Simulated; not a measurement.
# Band structure of Cu₃Au

Auricupride (Cu₃Au), cubic, space group Pm3̄m (No. 221), a = 3.740 Å. These bands were calculated with the PBEsol functional (a plane-wave cutoff of 420 eV and 10 × 10 × 10 k-points). Zero is the Fermi level.

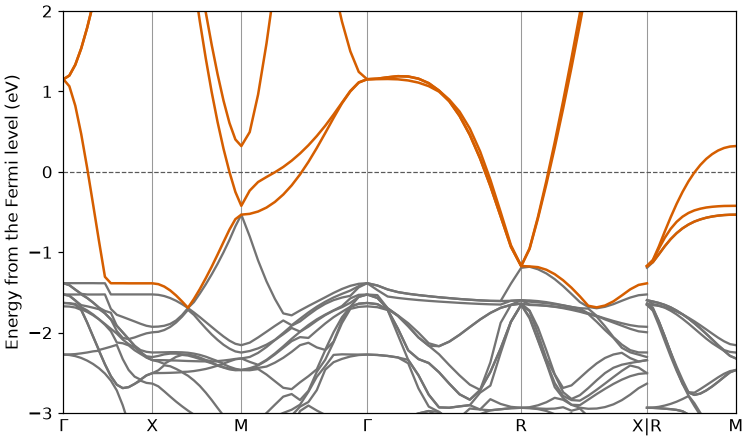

There is no gap: three bands pass through the Fermi level on the path. The lowest of them runs from −1.69 eV between X and M (about 40 % of the way from X) to 1.15 eV between Γ and R (about 13 % of the way from Γ). Another, higher up, runs from −1.17 eV at R to 5.74 eV at X. Spin–orbit coupling is left out; with Au in the crystal it would split and shift some of these bands, gaps included.

Measured cost: 7 s on 4 threads of Intel Xeon at 2.60GHz (Ice Lake), shared host (SCF, bands and DOS, PBEsol, Cu3Au, 4 atoms, k-mesh 10×10×10, cutoff 420 eV, dense mesh 16×16×16).
